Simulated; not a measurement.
# Sr2H5Rh: a trial structure relaxed

Where does Sr2H5Rh go from the start given, structure listed in a database for this formula (I4mm, No. 107)?

Program: an electronic-structure code. Level of theory: DFT PBE, scalar-relativistic, plane waves, PAW. These are calculated values, not measurements.

## 1. The system as given

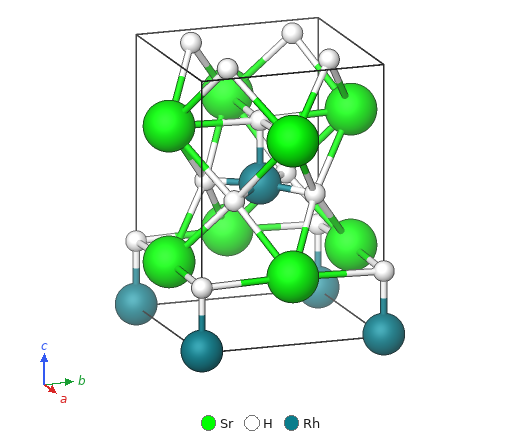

Start, viewed slightly off an axis; strontium green, hydrogen white, rhodium blue. Atoms on the faces are drawn again on the opposite ones. The cell drawn here is the conventional one.

Coordinates:

```
Sr H Rh
1.0
    -2.66837    2.66837    3.87829
     2.66837   -2.66837    3.87829
     2.66837    2.66837   -3.87829
Sr H Rh
2 5 1
Direct
  0.74937 0.24937 0.50000
  0.24937 0.74937 0.50000
  0.77278 0.21575 0.00000
  0.21575 0.21575 0.44297
  0.77278 0.77278 0.55703
  0.21575 0.77278 0.00000
  0.23950 0.23950 0.00000
  0.00769 0.00769 0.00000
```

## 2. Probe: one point at the start

input.yaml

```yaml
crystal:
  lattice:
    - [-2.6683672927, 2.6683672927, 3.878292465]
    - [2.6683672927, -2.6683672927, 3.878292465]
    - [2.6683672927, 2.6683672927, -3.878292465]
  atoms:
    - { symbol: Sr, position: [0.74936963, 0.24936963, 0.5] }
    - { symbol: Sr, position: [0.24936963, 0.74936963, 0.5] }
    - { symbol: H, position: [0.7727806, 0.21575322, 0.0] }
    - { symbol: H, position: [0.21575322, 0.21575322, 0.44297262] }
    - { symbol: H, position: [0.7727806, 0.7727806, 0.55702738] }
    - { symbol: H, position: [0.21575322, 0.7727806, 0.0] }
    - { symbol: H, position: [0.23949676, 0.23949676, 0.0] }
    - { symbol: Rh, position: [0.00769435, 0.00769435, 0.0] }
basis:
  ecutwfc: 420
kpoints:
  mp_grid: { grid: [6, 6, 6] }
hamiltonian:
  xc: pbe
scf:
  occupations: { method: gaussian, width: 0.1 }
  lower_state_search: "off"
output:
  forces: true
  stress: true
  eigenvalues: true
```

Started as:

```console
$ dft run input.yaml --threads 1 --pin off --max-ram 2560MiB --backend cpu --events-out ev --progress --plain --runs-dir out
```

Output, shortened:

```text
Warning: RAYON_NUM_THREADS=1 ignored (pool sized by the plan → 1); use --threads N
[...]
Pseudopotentials: kind: paw
Pseudopotential: Sr, paw, valence charge 10, recommended cutoff 420 eV (normal), Sr.paw
Pseudopotential: H, paw, valence charge 1, recommended cutoff 420 eV (normal), H.paw
Pseudopotential: Rh, paw, valence charge 17, recommended cutoff 420 eV (normal), Rh.paw
Functional definition: PBE
[...]
Crystal: 8 atoms, lattice volume = 110.457 Å³
Basis set: ecut = 420 eV, 2133 PW (Γ), exchange–correlation on 80×80×80 points (8 copies of the dense FFT grid, shifted against one another)
Bands: 29, of which v1, the nominal top of the filled ones, is band 21 counted from 1 (20 counted from 0)
Symmetry: 8 space group operations
Space group: I4mm (ITA 107), of the structure as read, at distance tolerance 4.8e-5 Å
k-points: 30 of 216 (time reversal used)
[...]
SCF iter   1: F=—  HF=-13575.206431 eV  |F-HF|=—  |Δ(HF+E_count)|=         —  Δρ=4.47e-3  dr2=4.07e-2  ethr=1.77e-3  ⟨swp⟩=9.5  Hψ=5215  notcnv=0
[...]
SCF iter   7: F=-13575.199743 eV  HF=-13575.199743 eV  |F-HF|=1.01e-8  |Δ(HF+E_count)|=   1.03e-7  Δρ=2.93e-6  dr2=7.25e-9  ethr=2.38e-10  ⟨swp⟩=10.4  Hψ=4031  notcnv=0
[...]
SCF converged after 7 iterations
Free energy (F): -13575.199743 eV
[...]
E sigma→0 (E₀):  -13575.199743 eV
Entropy (-TS):   -0.000000 eV (-0.000 meV/atom)
Fermi energy:    8.119028 eV
[...]
--- Forces (eV/Å), atoms counted from 1 ---
  atom   1  Sr     0.00000000    -0.00000000    -0.01507167
  atom   2  Sr    -0.00000000     0.00000000    -0.01507167
  atom   3  H      0.08288675    -0.08288675    -0.01202605
  atom   4  H      0.08288675     0.08288675    -0.01202605
  atom   5  H     -0.08288675    -0.08288675    -0.01202605
  atom   6  H     -0.08288675     0.08288675    -0.01202605
  atom   7  H     -0.00000000     0.00000000     0.04845409
  atom   8  Rh     0.00000000     0.00000000     0.02977962
[...]
--- Stress (GPa, compression-positive) ---
        0.977769       0.000000       0.000000
        0.000000       0.977769      -0.000000
        0.000000       0.000000       0.549298
  P = ⅓ Tr σ = 0.8349 GPa (8.349 kbar)
--- Band table (eV; the first three rows and the last of 30) ---
  k-point 0: bands = ["-70.4856", "-38.5565", "-38.5565", "-38.0751", "-27.4764", "-27.4096", "-9.6258", "-9.6258", "-9.6137", "-9.4100", "-9.3429", "-9.3429", "0.5148", "2.1331", "3.1313", "4.0433", "4.0433", "5.4716", "5.8402", "5.8402", "7.2483", "9.7298", "10.0440", "11.2569", [...]
[...]
```

It took 5.4 s on 1 thread of Intel Xeon Platinum 8488C (Sapphire Rapids), shared host; peak memory 0.43 GiB.

The probe gives pressure 0.8 GPa, largest force 0.12 eV/Å, gap on this mesh 0.62 eV. The gap decides the next run's mesh: 8×8×8 points and a smearing of 0.02 eV.

## 3. Full relaxation

input.yaml: that of step 2 with these lines changed.

```diff
@@ -17,3 +17,3 @@
 kpoints:
-  mp_grid: { grid: [6, 6, 6] }
+  mp_grid: { grid: [8, 8, 8] }
 hamiltonian:
@@ -21,4 +21,3 @@
 scf:
-  occupations: { method: gaussian, width: 0.1 }
-  lower_state_search: "off"
+  occupations: { method: gaussian, width: 0.02 }
 output:
@@ -27 +26,6 @@
   eigenvalues: true
+relax:
+  adjacent_minimum: "off"
+  f_tol: 0.01
+  max_steps: 80
+  cell: { stress_tol: 0.05 }
```

Started as:

```console
$ dft run input.yaml --threads 1 --pin off --max-ram 2560MiB --backend cpu --events-out ev --progress --plain --runs-dir out
```

Output, shortened:

```text
Warning: RAYON_NUM_THREADS=1 ignored (pool sized by the plan → 1); use --threads N
[...]
Pseudopotentials: kind: paw
Pseudopotential: Sr, paw, valence charge 10, recommended cutoff 420 eV (normal), Sr.paw
Pseudopotential: H, paw, valence charge 1, recommended cutoff 420 eV (normal), H.paw
Pseudopotential: Rh, paw, valence charge 17, recommended cutoff 420 eV (normal), Rh.paw
Functional definition: PBE
[...]
Crystal: 8 atoms, lattice volume = 110.457 Å³
Basis set: ecut = 420 eV, 2133 PW (Γ), exchange–correlation on 80×80×80 points (8 copies of the dense FFT grid, shifted against one another)
Bands: 29, of which v1, the nominal top of the filled ones, is band 21 counted from 1 (20 counted from 0)
Symmetry: 8 space group operations
Space group: I4mm (ITA 107), of the structure as read, at distance tolerance 4.8e-5 Å
k-points: 59 of 512 (time reversal used)
[...]
  F+E_penalty+E_count = -13575.20410335 eV   max|allowed force component| = 3.846e-3 eV/Å   (the final SCF, on the basis selected at the relaxed cell)
  cell:  # Å, volume = 111.6665 Å³
    - [-2.678488632731897, 2.678488632731897, 3.891196714251601]
    - [2.678488632731897, -2.678488632731897, 3.891196714251601]
    - [2.678488632731897, 2.678488632731897, -3.891196714251601]
  atoms:
    - { symbol: Sr, position: [0.7488294377751956, 0.24882943777519556, 0.5] }
    - { symbol: Sr, position: [0.24882943777519556, 0.7488294377751956, 0.5] }
    - { symbol: H, position: [0.7722762474257912, 0.21616229167358042, 0.0] }
    - { symbol: H, position: [0.21616229167358053, 0.21616229167358053, 0.44388604424778927] }
    - { symbol: H, position: [0.7722762474257912, 0.7722762474257912, 0.5561139557522107] }
    - { symbol: H, position: [0.21616229167358042, 0.7722762474257912, 0.0] }
    - { symbol: H, position: [0.24009134354027445, 0.24009134354027445, 2.539479327517073e-20] }
    - { symbol: Rh, position: [0.008370712710590948, 0.008370712710590948, 2.5394793275170774e-20] }
```

Run time: 47 s. Hardware: 1 thread of Intel Xeon Platinum 8488C (Sapphire Rapids), shared host; peak memory 0.52 GiB.

The steps of the relaxation:

| step | E - E(step 1) (eV/cell) | largest force component (eV/Å) | pressure (GPa) | volume (Å³) |
| --- | --- | --- | --- | --- |
| 1 | 0.0000 | 0.0830 | 0.83 | 110.46 |
| 2 | -0.0006 | 0.0277 | -0.49 | 112.87 |
| 3 | -0.0035 | 0.0039 | 0.00 | 111.67 |
| 4 | -0.0043 | 0.0038 | 0.00 | 111.67 |

Step 1 is the start. Step 4 repeats the geometry before it on a plane-wave basis chosen anew for that cell, so its energy need not be comparable with the rows above.

Lengths and angles in the start's conventional setting:

|  | before | after | change |
| --- | --- | --- | --- |
| a (Å) | 5.337 | 5.357 | +0.4 % |
| b (Å) | 5.337 | 5.357 | +0.4 % |
| c (Å) | 7.757 | 7.782 | +0.3 % |
| volume (Å³/atom) | 13.81 | 13.96 | +1.1 % |
| shortest distance (Å) | 1.675 | 1.685 | +0.6 % |
| space group (0.01 Å) | I4mm | I4mm | same |

Forces and stress were held to the start's 8 operations: a distortion of lower symmetry was not tested.

## 4. Changing settings: hubbard.sites [{species: Rh, l: d, u_eff: 8.0}], hubbard.double_counting fll

input.yaml

```yaml
crystal:
  lattice:
    - [-2.6784886327, 2.6784886327, 3.8911967143]
    - [2.6784886327, -2.6784886327, 3.8911967143]
    - [2.6784886327, 2.6784886327, -3.8911967143]
  atoms:
    - { symbol: Sr, position: [0.7488294378, 0.2488294378, 0.5] }
    - { symbol: Sr, position: [0.2488294378, 0.7488294378, 0.5] }
    - { symbol: H, position: [0.7722762474, 0.2161622917, 0.0] }
    - { symbol: H, position: [0.2161622917, 0.2161622917, 0.4438860442] }
    - { symbol: H, position: [0.7722762474, 0.7722762474, 0.5561139558] }
    - { symbol: H, position: [0.2161622917, 0.7722762474, 0.0] }
    - { symbol: H, position: [0.2400913435, 0.2400913435, 0.0] }
    - { symbol: Rh, position: [0.0083707127, 0.0083707127, 0.0] }
basis:
  ecutwfc: 420
kpoints:
  mp_grid: { grid: [8, 8, 8] }
hamiltonian:
  xc: pbe
  hubbard: { sites: [{ species: Rh, l: d, u_eff: 8.0 }], double_counting: fll }
scf:
  occupations: { method: gaussian, width: 0.02 }
output:
  forces: true
  eigenvalues: true
  stress: true
```

Started as:

```console
$ dft run input.yaml --threads 1 --pin off --max-ram 2560MiB --backend cpu --events-out ev --progress --plain --runs-dir out
```

Output, shortened:

```text
Warning: RAYON_NUM_THREADS=1 ignored (pool sized by the plan → 1); use --threads N
Sr: projections on atomic orbitals take those of the free atom [Ar 3d10] 4s2 4p6 5s2, of charge +0.00 (hamiltonian.pseudopotentials.projection_atoms); the dataset's partial waves leave at most 2.8e-6 of an orbital's norm unspanned inside its sphere
H: projections on atomic orbitals take those of the free atom 1s1, of charge +0.00 (hamiltonian.pseudopotentials.projection_atoms); the dataset's partial waves leave at most 1.2e-11 of an orbital's norm unspanned inside its sphere
Rh: projections on atomic orbitals take those of the free atom [Ar 3d10] 4s2 4p6 4d8 5s1, of charge +0.00 (hamiltonian.pseudopotentials.projection_atoms); the dataset's partial waves leave at most 8.9e-6 of an orbital's norm unspanned inside its sphere
[...]
Pseudopotentials: kind: paw
[...]
SCF converged after 10 iterations
Free energy (F): -13571.394674 eV
[...]
E sigma→0 (E₀):  -13571.394674 eV
Fermi energy:    7.600152 eV
[...]
--- Forces (eV/Å), atoms counted from 1 ---
  atom   1  Sr     0.00000000     0.00000000     0.02667536
  atom   2  Sr    -0.00000000    -0.00000000     0.02667536
  atom   3  H      0.03145265    -0.03145265    -0.05015493
  atom   4  H      0.03145265     0.03145265    -0.05015493
  atom   5  H     -0.03145265    -0.03145265    -0.05015493
  atom   6  H     -0.03145265     0.03145265    -0.05015493
  atom   7  H     -0.00000000     0.00000000     0.23346786
  atom   8  Rh    -0.00000000    -0.00000000    -0.08612711
[...]
--- Stress (GPa, compression-positive) ---
        0.074245       0.000000       0.000000
        0.000000       0.074245      -0.000000
        0.000000      -0.000000      -0.183600
  P = ⅓ Tr σ = -0.0117 GPa (-0.117 kbar)
--- Band table (eV; the first three rows and the last of 59) ---
[...]
Occupation matrices written to <dir>
```

Run time: 16 s. Hardware: 1 thread of Intel Xeon Platinum 8488C (Sapphire Rapids), shared host; peak memory 0.55 GiB.

```
    run     ending                                                     energy change  pressure (GPa)  gap (eV)  force (eV/Å)  cycles  time
 step 3  converged                                                                 0             0.0      0.61          0.00       -  47 s
variant  converged  +476.2 meV/atom (Hubbard term changed: no physical gain or loss)             0.0      0.79          0.23      10  16 s
```

Changing the Hubbard U and double counting of the Hubbard term moves the energy by +476.2 meV/atom, and the gap on the mesh goes from 0.61 to 0.79 eV and the largest force goes from 0.00 to 0.23 eV/Å. The U term adds an energy of its own, so the shift says nothing about which run is better.

## 5. Results

Formation energies count from the elements, computed with the same settings in runs not shown here.

```
                          quantity                                                                      value
               cell (conventional)  a = 5.357 Å, b = 5.357 Å, c = 7.782 Å, α = 90.00°, β = 90.00°, γ = 90.00°
                       space group                                                             I4mm (No. 107)
                            volume                                                              13.96 Å³/atom
                   gap on the mesh                                                                    0.61 eV
formation energy from the elements                                                             -0.564 eV/atom
```

**Reading.** The space group stayed I4mm, and from the first guess the volume went from 13.81 to 13.96 Å³/atom. With -0.56 eV/atom it lies under the elements, which doesn't yet make it stable against other compounds of them.
